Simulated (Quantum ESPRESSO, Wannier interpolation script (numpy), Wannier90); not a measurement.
# ZrN: spin Hall conductivity from Wannier functions, part 2 of 2

Aim: the intrinsic spin Hall conductivity of ZrN and its change with filling.

Quantum ESPRESSO and Wannier90; PBE, plane waves, spinors with spin–orbit coupling; Wannier interpolation.

So far. Step 2 (SCF on spinors): The run, held to time reversal, converged; its Fermi energy lies at 17.62 eV on this program's zero.

The database entry behind the starting cell differs from later determinations by our own check (an axis about 0.5 % long against later determinations), so it need not match the best structure at ambient conditions.

### Step 7. Check of the interpolation

Level of this step: PBE plane-wave DFT on spinors with spin-orbit coupling, PseudoDojo norm-conserving fully relativistic potentials; Wannier interpolation (Wannier90).

Before any sum the model is held against the path.

File w.win:

```
(the same file with)
geninterp = true
```

The run is started by

```
$ OMP_NUM_THREADS=1 postw90.x w > geninterp.out
```

What it wrote:

```text
[excerpt: banners, tables of k-points and intermediate centres left out]
                                    SYSTEM
                                    ------
                              Lattice Vectors (Ang)
                    a_1     0.000000   2.300000   2.300000
                    a_2     2.300000   0.000000   2.300000
                    a_3     2.300000   2.300000   0.000000
                   Unit Cell Volume:      24.33400  (Ang^3)
                        Reciprocal-Space Vectors (Ang^-1)
                    b_1    -1.365910   1.365910   1.365910
                    b_2     1.365910  -1.365910   1.365910
                    b_3     1.365910   1.365910  -1.365910
 *----------------------------------------------------------------------------*
 |   Site       Fractional Coordinate          Cartesian Coordinate (Ang)     |
 +----------------------------------------------------------------------------+
 | zr   1   0.50000   0.50000   0.50000   |    2.30000   2.30000   2.30000    |
 | n    1   0.00000   0.00000   0.00000   |    0.00000   0.00000   0.00000    |
 *----------------------------------------------------------------------------*
 *-------------------------------- POSTW90 -----------------------------------*
 |  Number of Wannier Functions               :                20             |
 |  Number of electrons per state             :                 1             |
 |  Scissor shift applied to conduction bands :             0.000             |
 |  Number of valence bands                   :       not defined             |
 |  Fermi energy (eV)                         :             0.000             |
 |  Output verbosity (1=low, 5=high)          :                 1             |
 |  Timing Level (1=low, 5=high)              :                 1             |
[... cut ...]
 |  Global interpolation k-points defined     :                 F             |
 *----------------------------------------------------------------------------*
 *----------------------------------------------------------------------------*
 *------------------------Generic Band Interpolation--------------------------*
 |  Compute Properties at given k-points      :                 T             |
 |  Calculate band gradients                  :                 F             |
 |  Write data into a single file             :                 T             |
 *----------------------------------------------------------------------------*
 *---------------------------------- K-MESH ----------------------------------*
 +----------------------------------------------------------------------------+
 |                    Distance to Nearest-Neighbour Shells                    |
 |                    ------------------------------------                    |
 |          Shell             Distance (Ang^-1)          Multiplicity         |
 |          -----             -----------------          ------------         |
 +----------------------------------------------------------------------------+
 | The b-vectors are chosen automatically                                     |
 | The following shells are used:                       1                     |
 +----------------------------------------------------------------------------+
 |                        Shell   # Nearest-Neighbours                        |
 |                        -----   --------------------                        |
 |                          1               8                                 |
 +----------------------------------------------------------------------------+
 | Completeness relation is fully satisfied [Eq. (B1), PRB 56, 12847 (1997)]  |
 +----------------------------------------------------------------------------+
 |                  b_k Vectors (Ang^-1) and Weights (Ang^2)                  |
 |                  ----------------------------------------                  |
 |            No.         b_k(x)      b_k(y)      b_k(z)        w_b           |
 |            ---        --------------------------------     --------        |
 +----------------------------------------------------------------------------+
 |                           b_k Directions (Ang^-1)                          |
 |                           -----------------------                          |
 |            No.           x           y           z                         |
 |            ---        --------------------------------                     |
 +----------------------------------------------------------------------------+
 Reading restart information from file w.chk :
 written on   at 03:55:49 ... done
 *---------------------------------------------------------------------------*
 |                      Generic Band Interpolation routines                  |
 *---------------------------------------------------------------------------*
 |                                All done.                                  |
 *---------------------------------------------------------------------------*
 *===========================================================================*
 *===========================================================================*
 All done: postw90 exiting
```

Wannier model against the run's bands. Electronic bands along the path, in eV, zero at the Fermi level; # counts the bands kept:

| point | #7 | #8 | #9 | #10 | #11 | #12 | #13 | #14 |
| --- | --- | --- | --- | --- | --- | --- | --- | --- |
| Γ | -0.42 | -0.42 | -0.42 | -0.42 | -0.35 | -0.35 | 1.57 | 1.57 |
| X | -3.06 | -3.06 | 3.32 | 3.32 | 4.25 | 4.25 | 4.34 | 4.34 |
| U | -0.69 | -0.69 | 3.41 | 3.41 | 3.68 | 3.68 | 5.31 | 5.31 |
| K | -0.69 | -0.69 | 3.41 | 3.41 | 3.68 | 3.68 | 5.31 | 5.31 |
| Γ | -0.42 | -0.42 | -0.42 | -0.42 | -0.35 | -0.35 | 1.57 | 1.57 |
| L | 2.55 | 2.55 | 2.83 | 2.83 | 2.86 | 2.86 | 7.56 | 7.56 |

The same for DFT:

| point | #7 | #8 | #9 | #10 | #11 | #12 | #13 | #14 |
| --- | --- | --- | --- | --- | --- | --- | --- | --- |
| Γ | -0.42 | -0.42 | -0.42 | -0.42 | -0.35 | -0.35 | 1.57 | 1.57 |
| X | -3.10 | -3.10 | 3.32 | 3.32 | 4.39 | 4.39 | 4.50 | 4.50 |
| U | -0.70 | -0.70 | 3.35 | 3.35 | 3.61 | 3.61 | 5.07 | 5.07 |
| K | -0.70 | -0.70 | 3.35 | 3.35 | 3.61 | 3.61 | 5.07 | 5.07 |
| Γ | -0.42 | -0.42 | -0.42 | -0.42 | -0.35 | -0.35 | 1.57 | 1.57 |
| L | 2.94 | 2.94 | 3.01 | 3.01 | 3.07 | 3.07 | 4.73 | 4.73 |

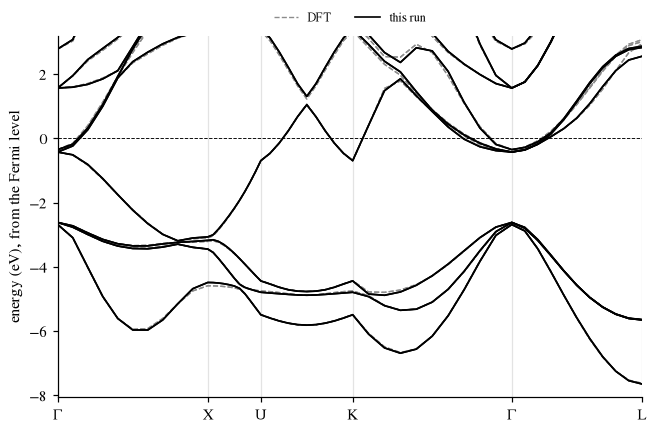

Electronic bands along the path; dashed: DFT.

This step gave:

```yaml
miss_along_the_path_near_the_fermi_energy_r_m_s: 0.0327 eV
miss_along_the_path_near_the_fermi_energy_largest: 0.0964 eV
```

### Step 8. Sums over the zone

Now the model is summed over the zone. Several meshes show the convergence; the finer ones use the symmetry of the state to skip equivalent points.

A script takes Wannier90's subspace and gauge as they are, with no iterations of its own, and reads the exact spin matrices. Pairs of states closer than 0.02 eV are damped in the spin and orbital sums (the key broadening serves the optics alone). Meshes are rounded to multiples of the Wannier mesh, and the results are averaged over the point group, which imposes its zeros and equalities. 

File berry.in:

```
seed = w
model = wannier90
reduce_mesh = true
fermi_energy = 17.62029
temperature = 300
threads = 4
electrons = 9
meshes = 35 35 35  80 80 80  120 120 120
outer_window = 1.19 40.02
frozen_window = 1.19 20.62
broadening = 0.05
```

The run is started by

```
$ python berry.py berry.in
```

What it wrote:

```text
Wannier interpolation of Berry-phase quantities

 bands 32, functions 20, k-points 125 (5 5 5), neighbours 8
 states in the outer window: 26 to 30; frozen: 10 to 20
 subspace: Omega_I = 22.5153 A^2 [...]; least singular value of the projections 1.68e-01; [...]; share on the trial orbitals 0.9782
 total spread 26.3220 A^2
   n      centre (A)                     spread (A^2)
   1    2.3000    2.3000    2.3000     2.8417
   2    2.3000    2.3000    2.3000     2.8417
   3    2.3000    2.3000    2.3000     1.0616
   4    2.3000    2.3000    2.3000     1.0616
   5    2.3000    2.3000    2.3000     1.6465
   6    2.3000    2.3000    2.3000     1.6465
[...]
sums are averaged over 96 operations of the point group (48 with time reversal)
 Fermi level of the model for 9 electrons at 300 K: 17.6208 eV (+1 meV from the typed one)

 anomalous Hall conductivity at the Fermi level (S/cm)
   mesh            T = 0: yz          zx          xy    |  T: yz          zx          xy       points summed
   35   35   35          0.0         0.0         0.0  |         0.0         0.0         0.0     42875
   80   80   80          0.0         0.0         0.0  |         0.0         0.0         0.0     18125
  120  120  120          0.0         0.0         0.0  |         0.0         0.0         0.0     51625
 mesh 35 35 35: spin Hall z:xy x:yz y:zx     -72.9     -72.9     -72.9; orbital     676.2     676.2     676.2; Nernst   0.000   0.000   0.000
 mesh 80 80 80: spin Hall z:xy x:yz y:zx    -107.6    -107.6    -107.6; orbital     717.1     717.1     717.1; Nernst   0.000   0.000   0.000
 mesh 120 120 120: spin Hall z:xy x:yz y:zx     -89.7     -89.7     -89.7; orbital     692.4     692.4     692.4; Nernst   0.000   0.000   0.000
 largest part removed by the averaging on the shifted mesh 35 35 35 (noise of model and mesh): ahc 0, shc 20, ohc 186

 at the Fermi level, T = 300 K: states below 9.000, density of states 0.666 /eV a cell
[...]
plasma energies xx yy zz (eV):    8.715    8.715    8.715
[...]
spin Hall conductivity ((hbar/e) S/cm); rows current, columns field
   x         0.0        0.0        0.0
             0.0        0.0      -89.7
             0.0       89.7        0.0
   y         0.0        0.0       89.7
             0.0        0.0        0.0
           -89.7        0.0        0.0
   z         0.0      -89.7        0.0
            89.7        0.0        0.0
             0.0        0.0        0.0
 orbital (atom-centred) Hall conductivity ((hbar/e) S/cm); rows current, columns field
   x         0.0        0.0        0.0
             0.0        0.0      692.4
             0.0     -692.4        0.0
   y         0.0        0.0     -692.4
             0.0        0.0        0.0
           692.4        0.0        0.0
   z         0.0      692.4        0.0
          -692.4        0.0        0.0
             0.0        0.0        0.0
[...]
```

The model follows the run's bands within 1.5 eV of the Fermi energy to 33 meV r.m.s. and 96 meV at worst, inside the 50 and 400 meV that were set as limits.

On the meshes from coarse to fine the spin Hall component z:xy at 300 K reads -73, -108 and -90 (hbar/e) S/cm. The last step changes it by about 20 %, so the sum is not converged.

T = 300 K, mesh [120, 120, 120]. Table of spin Hall conductivity, z:xy = x:yz = y:zx by shift of the Fermi energy, zero at the neutral filling:

| shift of the Fermi energy (eV) | spin Hall conductivity, z:xy = x:yz = y:zx ((hbar/e) S/cm) |
| --- | --- |
| -1.4 | -11.7 |
| -1.2 | -11.3 |
| -1.0 | -11.2 |
| -0.8 | -11.3 |
| -0.6 | -11.8 |
| -0.4 | 1.9 |
| -0.2 | -7.6 |
| 0.0 | -89.7 |
| 0.2 | -109 |
| 0.4 | -100 |
| 0.6 | -87.9 |
| 0.8 | -68.5 |
| 1.0 | -52.8 |
| 1.2 | -81.3 |
| 1.4 | -87.4 |

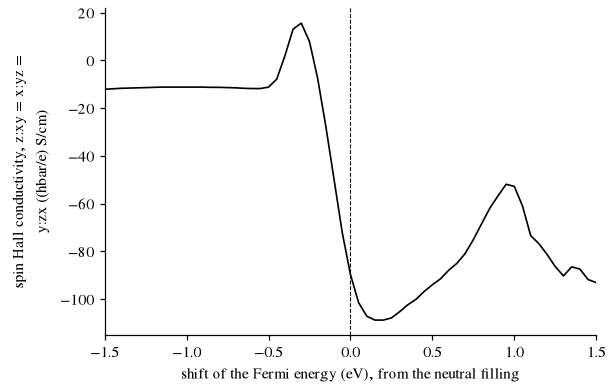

Spin Hall conductivity, z:xy = x:yz = y:zx, plotted against shift of the Fermi energy.

### Step 9. Spin Hall conductivity by postw90

postw90 gives one component by its own formula, as a check of size and sign.

File w.win:

```
(the same file with)
berry = true
berry_task = shc
shc_method = qiao
berry_kmesh = 25 25 25
shc_alpha = 1
shc_beta = 2
shc_gamma = 3
kubo_adpt_smr = false
kubo_smr_fixed_en_width = 0.02
fermi_energy_min = 16.6203
fermi_energy_max = 18.6203
fermi_energy_step = 0.1
```

The run is started by

```
$ OMP_NUM_THREADS=1 mpirun -n 4 postw90.x w > shc.out
```

What it wrote:

```text
[excerpt: banners, tables of k-points and intermediate centres left out]
                                    SYSTEM
                                    ------
                              Lattice Vectors (Ang)
                    a_1     0.000000   2.300000   2.300000
                    a_2     2.300000   0.000000   2.300000
                    a_3     2.300000   2.300000   0.000000
                   Unit Cell Volume:      24.33400  (Ang^3)
                        Reciprocal-Space Vectors (Ang^-1)
                    b_1    -1.365910   1.365910   1.365910
                    b_2     1.365910  -1.365910   1.365910
                    b_3     1.365910   1.365910  -1.365910
 *----------------------------------------------------------------------------*
 |   Site       Fractional Coordinate          Cartesian Coordinate (Ang)     |
 +----------------------------------------------------------------------------+
 | zr   1   0.50000   0.50000   0.50000   |    2.30000   2.30000   2.30000    |
 | n    1   0.00000   0.00000   0.00000   |    0.00000   0.00000   0.00000    |
 *----------------------------------------------------------------------------*
 *-------------------------------- POSTW90 -----------------------------------*
 |  Number of Wannier Functions               :                20             |
 |  Number of electrons per state             :                 1             |
 |  Scissor shift applied to conduction bands :             0.000             |
 |  Number of valence bands                   :       not defined             |
 |  Fermi energy     :      21 steps from   16.620 to   18.620 eV             |
 |  Output verbosity (1=low, 5=high)          :                 1             |
 |  Timing Level (1=low, 5=high)              :                 1             |
[... cut ...]
 +----------------------------------------------------------------------------+
 | Completeness relation is fully satisfied [Eq. (B1), PRB 56, 12847 (1997)]  |
 +----------------------------------------------------------------------------+
 |                  b_k Vectors (Ang^-1) and Weights (Ang^2)                  |
 |                  ----------------------------------------                  |
 |            No.         b_k(x)      b_k(y)      b_k(z)        w_b           |
 |            ---        --------------------------------     --------        |
 +----------------------------------------------------------------------------+
 |                           b_k Directions (Ang^-1)                          |
 |                           -----------------------                          |
 |            No.           x           y           z                         |
 |            ---        --------------------------------                     |
 +----------------------------------------------------------------------------+
 Reading restart information from file w.chk :
 written on   at 03:55:49 ... done
 Reading overlaps from w.mmn in get_AA_R
 Reading spin matrices from w.spn in get_SS_R : Created
 Reading spin matrices from w.spn in get_SHC_R : Created
 Reading overlaps from w.mmn in get_SHC_R
 Properties calculated in module  b e r r y
   * Spin Hall Conductivity
     Qiao's SHC (Phys.Rev.B 98.214402)
     Fermi energy scan
 Calculation started
 Interpolation grid: 25 25 25
 Using fixed smearing
       fixed smearing width    0.020 eV
 Output data files related to Spin Hall conductivity:
   * w-shc-fermiscan.dat
 All done: postw90 exiting
```

T = 0 K, mesh [25, 25, 25]. Table of spin Hall conductivity, z:xy by shift of the Fermi energy, zero at the Fermi energy typed for the model:

| shift of the Fermi energy (eV) | spin Hall conductivity, z:xy ((hbar/e) S/cm) |
| --- | --- |
| -1.000 | -15.1 |
| -0.900 | -15.1 |
| -0.800 | -15.1 |
| -0.700 | -15.3 |
| -0.600 | -15.5 |
| -0.500 | -15.5 |
| -0.400 | -15 |
| -0.300 | -6.6 |
| -0.200 | 3.2 |
| -0.100 | -268 |
| 0.000 | -80 |
| 0.100 | -251 |
| 0.200 | -31 |
| 0.300 | -410 |
| 0.400 | -72.6 |
| 0.500 | -258 |
| 0.600 | 1206 |
| 0.700 | -85 |
| 0.800 | -43.9 |
| 0.900 | -206 |
| 1.000 | -231 |

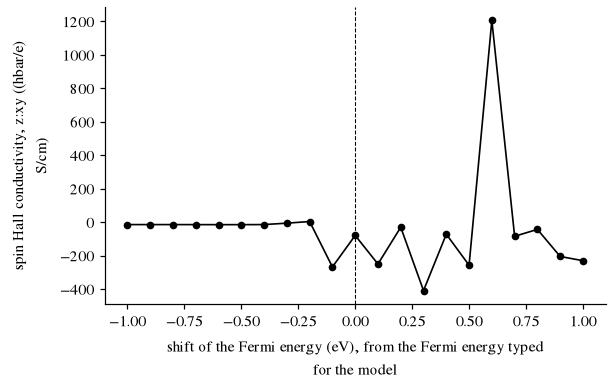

Spin Hall conductivity, z:xy, plotted against shift of the Fermi energy.

The scan is centred on the Fermi energy typed for the model. At zero temperature and on this coarse mesh it is a rough check: at zero shift it gives -80, and the dense sum at 300 K gave -89.7 for this component.

### Step 10. Results

```yaml
spin_hall_conductivity_z_xy_spin_current_field_at_300_k: -90 (hbar/e) S/cm
wannier_functions: 20, miss along the path 33 meV r.m.s. near the Fermi energy
```

**Reading.** The spin Hall conductivity z:xy is -90 (hbar/e) S/cm (in doubt, see below). Within ±1.0 eV this spin Hall component is largest in size, about -109, with the Fermi energy shifted by 0.15 eV, and it changes sign in that range; away from zero shift the mesh wasn't checked. In doubt: the spin Hall value (not converged in the mesh). Only the intrinsic part is computed; wherever there are carriers, scattering adds side-jump and skew parts of either sign.

[Logs and program files are shortened in this print: banners, set-up blocks, solver, clock and traceback lines can be left out without a mark of their own.]

[Logs are printed without paths, hosts, clocks, repeated set-up lines and the standing remarks that a program may print on its own settings, such as how far it seeks lower states.]

[Hosts, paths, dates, database ids (printed as entryN), source tags and the programs' standing remarks are cut or masked in the printed files.]

[Where a cell is said to come from a database of computed structures, the database is the Materials Project.]

[Lattice constants of own cells that a recipe calls measured were typed without a cited source.]

[This study's Quantum ESPRESSO runs used version 7.5.]
